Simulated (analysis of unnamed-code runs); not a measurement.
# Levels of V_Br–Si_Ta in a monolayer of Ta₃SBr₇

A pair of a Br vacancy and Si on a Ta site (V_Br–Si_Ta) in a single layer of Ta₃SBr₇, cut from the Cm crystal, in a cell of 44 atoms before the defect (PBE). Dots mark filled levels, two electrons each.

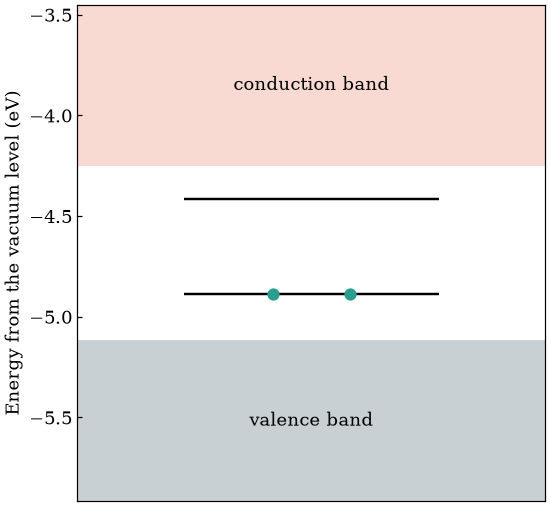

The host's gap runs from 5.12 to 4.25 eV below the vacuum, so it is 0.87 eV wide. Gaps by PBE fall short of measured ones as a rule, and spin–orbit coupling, left out here, shifts the band edges too. More than 0.15 eV from its edges the defect has one filled level, 0.23 eV above the valence edge, and one empty one, 0.70 eV above the valence edge. One more level (one empty) lies closer to the band edges and is left out, since in such a cell it can't be told from the host's. The layer was cut from the bulk crystal; whether it can stand alone isn't tested. These are one-particle levels of the neutral defect at the zone centre; they show where charge could go, not at which Fermi level the charge changes.

Unless a measurement is named, the values are calculated.

Wall times in the study that this comes from, which may hold more runs than are used here (cutoff 420 eV), all on 4 threads of Arm Neoverse V2, shared host:

| run | level | formula | atoms | k-mesh | wall time |
| --- | --- | --- | --- | --- | --- |
| cell relaxation | PBE | Ta3SBr7 | 11 | 6×6×1 | 2.1 min |
| SCF | PBE | Ta3SBr7 | 44 | 1×1×1 | 10 s |
| relaxation of atoms | PBE | Ta3SBr7 | 44 | 1×1×1 | 49 s |
| SCF and bands | PBE | Ta3SBr7 | 11 | 2×2×1 | 52 s |
| relaxation of atoms | PBE | Ta11SiS4Br27 | 43 | 1×1×1 | 2.6 min |
| relaxation of atoms | PBE, spin-polarised | Ta11SiS4Br27 | 43 | 1×1×1 | 5.9 min |
| SCF | PBE | Ta11SiS4Br27 | 43 | 1×1×1 | 68 s |
| SCF and DOS | PBE, spin-polarised | Ta11SiS4Br27 | 43 | 1×1×1 | 2.7 min |
